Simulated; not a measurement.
# SrGaSiH seen along its three axes

SrGaSiH, trigonal, space group P3m1 (No. 156); a = 4.110 Å and c = 4.769 Å. Cell and atoms were relaxed with LDA.

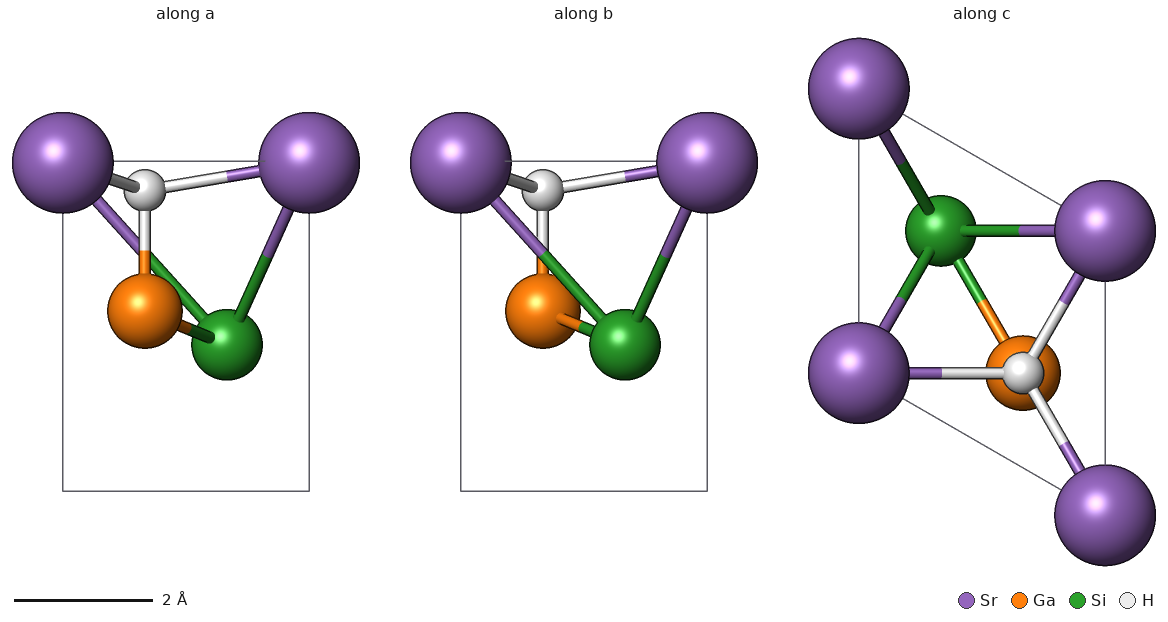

Down c the outline of the cell is a rhombus with angles of 60° and 120°, 4.11 Å on a side. The other two views show the cell's height c = 4.77 Å.

Atoms that lie behind one another merge in such a view: the 7 balls drawn show at 5 places down a, 5 places down b and 6 places down c.

Run time: 44 s on 4 threads of Arm Neoverse V2, shared host (cell relaxation, LDA, SrGaSiH, 4 atoms, k-mesh 12×12×8, cutoff 420 eV).
